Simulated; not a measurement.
# V_H (0) in a 64-atom cell of AlH3 (Fd-3m), part 2 of 2

Wanted: the geometry of V_H at charge 0 in AlH3 (Fd-3m), and the states that it brings. We take a cell of 64 host atoms with 1 H taken out.

Plane-wave PAW DFT, PBEsol; relaxation and single points of a defect supercell.

So far: Starting point; Relaxing the atoms, PBEsol.

**3. Single point on the relaxed structure**

Level of this step: plane-wave PAW DFT, PBEsol; single point of a neutral defect supercell on the structure relaxed with PBEsol.

Defect states can disperse in a cell of this size, so the energy is taken again at a 2×2×2 shifted mesh, on the relaxed structure. This run also reports how far each state near the gap is spread, and the spin density at the nuclei.

The sampling is now a 2×2×2 shifted mesh.

q0_M1.point/input.yaml reads:

```yaml
crystal:
  checkpoint: "../q0_M1.relax.run"
  host: checkpoint
basis:
  ecutwfc: 420
  xc_grid: 2
hamiltonian:
  xc: pbesol
kpoints:
  mp_grid: { grid: [2, 2, 2], shift: [0.5, 0.5, 0.5] }
magnetization:
  spin_polarized: true
  initial_magnetization: 1
  spin_locking: { lock_magnetization: hard }
scf:
  occupations: { method: fermi_dirac, width: 0.01 }
  max_iter: 80
output:
  forces: true
  eigenvalues: true
  charged_corrections:
    epsilon: 3.61
    static_epsilon: 7.73
    defect_position: [0.5, 0.696701, 0.5]
  eigenstates: { localisation: true }
  populations: true
  efg: {}
  band_densities: [{ bands: [v1, v1] }, { bands: [c1, c1] }]
  write_density: true
  write_potential: true
  volumetric_format: npy
  elf: true
checkpoint:
  read: "../q0_M1.relax.run"
  write: "../q0_M1.point.run"
  compress: false
  write_wavefunctions: false
  write_every: 100000
```

Run with:

```
$ dft run input.yaml --threads 4 --pin off --max-ram 7536MiB --backend cpu --events-out ev --progress --plain --runs-dir out
```

Numbers of over 12 decimals in the logs are rounded to 6 here.

What it wrote:

```text
[...]
crystal.checkpoint: the structure is that of <dir>, a `relax` run, at its step 4: its result, under pbesol at a charge of 0 e; 63 atoms read, 0 with a starting moment; crystal.structure_sha256 for this input is
[...]
Crystal: 63 atoms, lattice volume = 734.122 Å³
Basis set: ecut = 420 eV, 14363 PW (Γ), exchange–correlation on 128×128×128 points (8 copies of the dense FFT grid, shifted against one another)
Bands: 111, of which v1, the nominal top of the filled ones, is band 48 counted from 1 (47 counted from 0)
Symmetry: 1 space group operations
[...]
k-points: 4 of 8 (time reversal used)
[...]
Stability of the state it starts from, as read at its close in the collinear treatment: not read negative (Ritz values of 1 − χ₀K, real part plus size of imaginary part, from 1.0 to 1.2, by its mixing steps under no symmetry); [...]
Starting moments: Σ|m| = 1 μB on 63 of 63 sites; this step starts from the density that it was given
[...]
iter 1 solved again at ethr=5.04e-6 eV; its pass at ethr=3.10e-3 eV (dr2=4.79e-3 eV) is discarded
[...]
SCF iter   7: F=-9126.465497 eV  HF=-9126.465497 eV  |F-HF|=7.48e-10  |Δ(HF+E_count)|=   1.26e-8  Δρ=1.07e-7 (↑1.07e-7 ↓1.06e-7)  dr2=8.77e-10  dr2_m=4.36e-12  M=1.000 μB ∫|m|=1.033 μB  ethr=9.22e-12  ⟨swp⟩=7.2  Hψ=3102  notcnv=0
SCF 1 converged in 7 iterations: F = -9126.465497 eV  dr2 = 8.77e-10
[...]
WARN: The input density's exchange-correlation potential varies sharply where the density is thin. Do not read a vacuum level from v_tot or v_xc, or from such a field of the output density. [...]
SCF converged after 7 iterations
[...]
Magnetization: 1.0000 μB (48.0000 up, 47.0000 down)
Absolute magnetization: 1.0398 μB (∫|ρ↑−ρ↓|, with the PAW one-centre terms)
[...]
Per-site moments (μB) at R_I (Å): [(0.00115563, 0.707454), (0.00281211, 0.706892), (0.00328968, 0.708126), [... 60 left out ...]
Free energy (F): -9126.465497 eV
[...]
Internal energy: -9126.465497 eV  (E = F + TS)
E sigma→0 (E₀):  -9126.465497 eV
Fermi energy:    1.488703 (↑ 2.130233, ↓ 0.659341) eV
[...]
--- Forces (eV/Å), atoms counted from 1 ---
  atom   1  Al    -0.00409446     0.00587294    -0.00383668
  atom   2  Al    -0.00184431    -0.00898481     0.00689544
  [... 3 atoms left out ...]
  atom   6  Al     0.02161999    -0.01167773     0.02005086
  [... 9 atoms left out ...]
  atom  16  Al    -0.00696889    -0.00416812    -0.00807354
  [... 3 atoms left out ...]
  atom  20  H     -0.00066548    -0.00105348    -0.02115932
  [... 3 atoms left out ...]
  atom  24  H      0.01954718     0.00866865    -0.01159902
  [... 8 atoms left out ...]
  atom  33  H     -0.01979692    -0.00221769     0.00092087
  [... 5 atoms left out ...]
  atom  39  H     -0.00960731     0.00936750     0.02311174
  [... 1 atom left out ...]
  atom  41  H     -0.00860145    -0.00157082     0.01526583
  [... 5 atoms left out ...]
  atom  47  H     -0.01421248    -0.01547668     0.01784381
  [... 9 atoms left out ...]
  atom  57  H      0.01203270     0.00062105    -0.00718382
  [... 5 atoms left out ...]
  atom  63  H      0.01018783    -0.01995331    -0.01853702
  max |Σ_I F_I| component: 5.41e-6 eV/Å
--- PAW observables at the nuclei: V_zz in 10²¹ V/m², potentials from the cell's mean, atoms counted from 1 ---
  [... 10 lines on atoms farther from the defect left out ...]
  atom   6  Al V_zz =    +0.957358   η = 0.1499   by run symmetry: allowed
            electrostatic potential = -1221.370565 V   contact ρ = 10041.225164 e/Å³   contact ρ_s (e/Å³): all electrons +1.660482, valence +1.674108
  [... 18 lines on atoms farther from the defect left out ...]
  atom  16  Al V_zz =    +0.914007   η = 0.2006   by run symmetry: allowed
[...]
atom  20  H  V_zz =    +1.174886   η = 0.2172   by run symmetry: allowed
[...]
atom  24  H  V_zz =    +1.148937   η = 0.2245   by run symmetry: allowed
[...]
atom  33  H  V_zz =    +1.173387   η = 0.2175   by run symmetry: allowed
[...]
atom  39  H  V_zz =    +1.150613   η = 0.2239   by run symmetry: allowed
[...]
atom  41  H  V_zz =    +1.103234   η = 0.2349   by run symmetry: allowed
[...]
atom  47  H  V_zz =    +1.081405   η = 0.2408   by run symmetry: allowed
[...]
atom  57  H  V_zz =    +1.101423   η = 0.2357   by run symmetry: allowed
[...]
atom  63  H  V_zz =    +1.085655   η = 0.2390   by run symmetry: allowed
[...]
--- Band table (eV; the first three rows and the last of 8) ---
[...]
[... further k-points left out ...]
--- Löwdin populations: 63 sites ---
  site symbol       q [e]    m [muB]
     0     Al      2.3121     0.0075
     1     Al      2.3157     0.0194
  [... 3 atoms left out ...]
     5     Al      2.4499     0.3197
  [... 9 atoms left out ...]
    15     Al      2.4517     0.3197
  [... 3 atoms left out ...]
    19      H      1.1930     0.0208
  [... 3 atoms left out ...]
    23      H      1.1913     0.0208
  [... 8 atoms left out ...]
    32      H      1.1929     0.0208
  [... 5 atoms left out ...]
    38      H      1.1915     0.0207
  [... 1 atom left out ...]
    40      H      1.1928     0.0064
  [... 5 atoms left out ...]
    46      H      1.1912     0.0066
  [... 9 atoms left out ...]
    56      H      1.1927     0.0064
  [... 5 atoms left out ...]
    62      H      1.1917     0.0066
  spilling = 0.013702 (of n_electrons = 95.000000)
--- Band densities, each state counted as filled ---
  window                                       electrons  max residual (eV)  cut levels
  bands: [v1, v1]                    1.000000 + 1.000000             4.5e-4           0
  bands: [c1, c1]                    1.000000 + 1.000000             2.2e-4           0
```

The job ended after 48 s (4 threads of Arm Neoverse V1, shared host; peak memory 2 GiB; 3.1 min of CPU time).

In the SCF lines HF is the Harris–Foulkes energy and dr2 the Hartree energy of the density residual, in eV; the loop may stop once dr2 is under the threshold and the program's other checks hold. Hψ counts applications of the Hamiltonian.

Under PBEsol at a 2×2×2 shifted mesh the largest force component on this structure is 0.03 eV/Å.

From eigenstates.tsv, first k-point; energies on the run's zero. The participation number counts the atoms that a state is spread over, of 63; bands count from 0.

```
spin  band  energy (eV)  occupation  participation  largest share on  share
down    41       -1.624        1.00           41.0               H63   0.03
down    42       -1.358        1.00           36.8               H53   0.05
down    43       -1.085        1.00           38.7               H22   0.05
down    44       -1.070        1.00           36.1               H30   0.06
down    45       -0.749        1.00           34.7               H52   0.06
down    46       -0.612        1.00           38.9               H39   0.03
down    47        1.925        0.00           15.3               Al6   0.16
down    48        3.244        0.00           48.7              Al13   0.04
down    49        3.270        0.00           52.4               Al8   0.05
down    50        3.354        0.00           46.0              Al14   0.04
down    51        3.585        0.00           38.4               Al5   0.05
  up    42       -1.395        1.00           36.6               H30   0.06
  up    43       -1.110        1.00           39.2               H22   0.04
  up    44       -1.088        1.00           36.0               H30   0.07
  up    45       -0.779        1.00           34.0               H52   0.06
  up    46       -0.635        1.00           39.0               H36   0.03
  up    47        1.038        1.00           12.4               Al6   0.18
  up    48        3.228        0.00           49.3              Al13   0.05
  up    49        3.230        0.00           52.9               Al8   0.05
  up    50        3.273        0.00           46.7              Al14   0.05
  up    51        3.568        0.00           55.4              Al12   0.03
  up    52        3.582        0.00           45.3               Al5   0.05
```

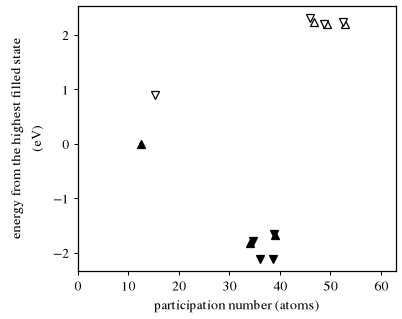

States next to the filling edge at the first k-point: energy against spread. Filled marks are occupied, open marks empty; triangles up and down are the spins.

Under PBEsol at the first k-point of a 2×2×2 shifted mesh, the highest filled state is spin up, spread over 12 of 63 atoms, and the lowest empty one, 0.89 eV above it, is spin down, spread over 15 of 63 atoms.

Valence electrons by atom (Löwdin), nearest atoms first, with the excess over far atoms of the same element, which can also hold differences between inequivalent host sites (the log counts sites from 0):

```
atom  distance from the centre (Å)  electrons  excess
 Al6                          1.67      2.450   0.138
Al16                          1.69      2.452   0.140
 H57                          2.27      1.193  -0.010
 H41                          2.28      1.193  -0.010
 H47                          2.28      1.191  -0.011
 H63                          2.28      1.192  -0.011
 H20                          2.52      1.193  -0.009
 H33                          2.52      1.193  -0.009
```

The atoms' spheres hold 0.22 of the 1 μB, none over 0.03 μB.

Isotropic hyperfine couplings from the contact spin densities (Fermi contact term with core polarisation, no dipolar part), the largest:

```
atom  isotope  distance from the centre (Å)  contact spin density (e/Å³)  A (MHz)
Al16     27Al                          1.69                         1.68    289.6
 Al6     27Al                          1.67                         1.66    286.8
 Al9     27Al                          3.34                        0.293     50.6
 Al3     27Al                          3.34                        0.293     50.6
 H20       1H                          2.52                       0.0598     39.6
 H33       1H                          2.52                       0.0597     39.6
 H24       1H                          2.54                       0.0596     39.5
 H39       1H                          2.54                       0.0594     39.3
Al12     27Al                          3.88                        0.227     39.2
 Al2     27Al                          3.88                        0.226     39.0
```

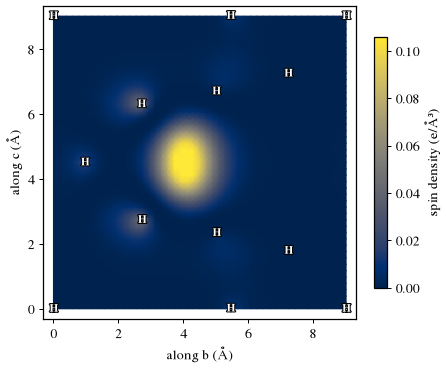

Spin density in the bc plane at fractional x = 0.500, through the centre, with atoms of H within 0.45 Å of it.

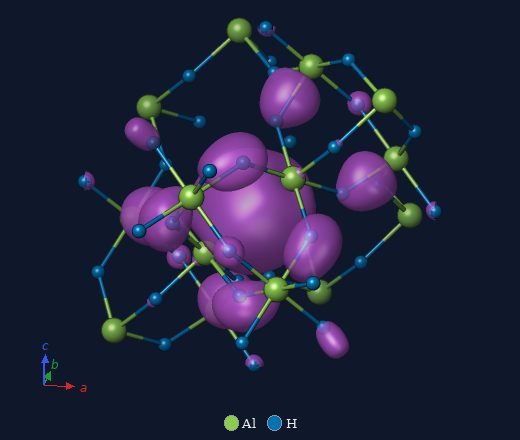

Surface of spin density = 0.0056 e/Å³, which holds about 70 % of the integral of its size. Atoms within 5.5 Å of the centre are drawn. Bonds to atoms that aren't drawn are left out.

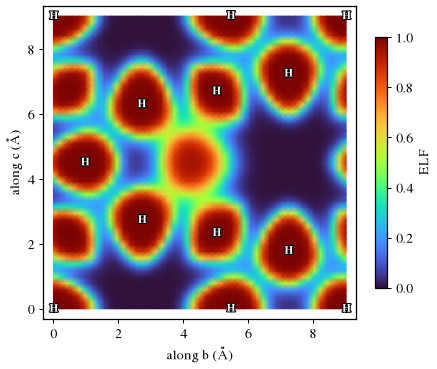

ELF in the bc plane at fractional x = 0.500, through the centre, with atoms of H within 0.45 Å of it. It is the smooth field of the valence electrons, not physical close to the nuclei.

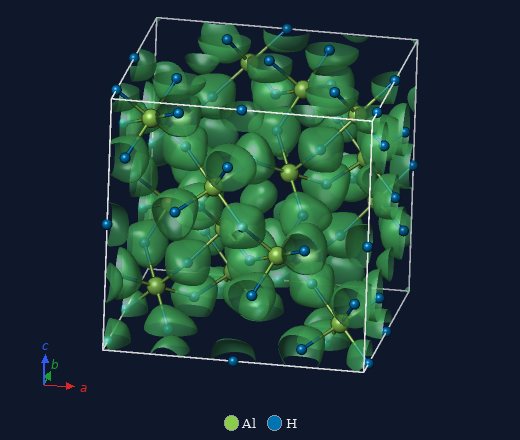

Surface of ELF = 0.85. Bonds to atoms that aren't drawn are left out.

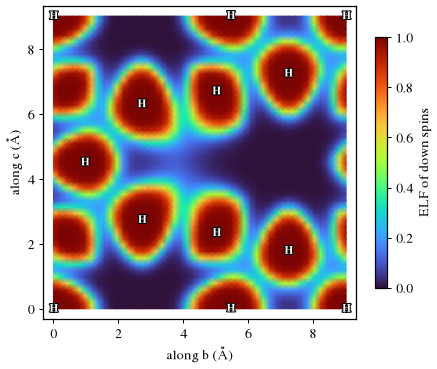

ELF of down spins in the bc plane at fractional x = 0.500, through the centre, with atoms of H within 0.45 Å of it. It is the smooth field of the valence electrons, not physical close to the nuclei.

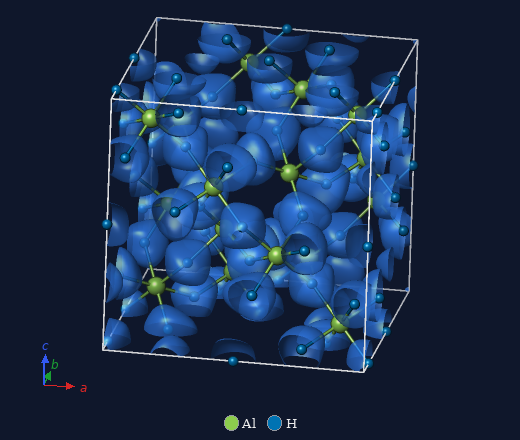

Surface of ELF of down spins = 0.85. Bonds to atoms that aren't drawn are left out.

From the caveats of place-levels on the PBEsol run of this state at a 2×2×2 shifted mesh, each cut to its opening words:

- charge 0 (1 μB): its displacements don't fall off away from the defect: farther atoms stand 0.017 Å off the host's places

**4. Summary of results**

| Quantity | Value |
| --- | --- |
| charge | 0 |
| total moment | 1.00 μB, locked in the input |
| energy gained in the first finished relaxation of this state as set up | 0.60 eV, from the randomly displaced start |
| largest displacement from the ideal sites | 0.10 Å |
| atoms nearest to the centre | Al 1.67, Al 1.69, H 2.27, H 2.28, H 2.28, H 2.28 Å |
| highest filled state at the first k-point | spin up, spread over 12 of 63 atoms |
| lowest empty state at the first k-point | 0.89 eV above it, spin down, spread over 15 of 63 atoms |
| largest contact hyperfine coupling | 290 MHz (27Al, Al16) |

**Reading.** At charge 0 the cell relaxes by 0.60 eV from its start (a figure that depends in part on that start) in its first finished relaxation; after the last one (PBEsol) atoms stand up to 0.10 Å from the ideal sites; at the first k-point the highest filled state is spread over 12 of 63 atoms and the lowest empty one lies 0.89 eV above it. place-levels (PBEsol) holds charge 0 at 1 μB, and puts (+1/0) at 1.74 eV (no change of the lowest state) and (0/−1) at 1.71 eV (no change of the lowest state) above the valence top, with a gap of 2.94 eV. The energy fell by 0.597 eV from the randomly displaced start; against the sites as typed, H57 ends farthest off, by 0.10 Å, once the mean shift is taken out. Keep in mind: PBEsol makes the gap too small and tends to spread out bound carriers.

[Logs are printed without paths, hosts, clocks, repeated set-up lines and the standing remarks that a program may print on its own settings, such as how far it seeks lower states.]

[Hosts, paths, dates, database ids (printed as entryN), source tags and the programs' standing remarks are cut or masked in the printed files.]

[A defect's name tells the site on which it was built; relaxed atoms can leave that site.]

[For some hosts the program warned that the k-mesh of the response run may be too coarse for force constants and the static dielectric constant; such warnings are not shown here.]
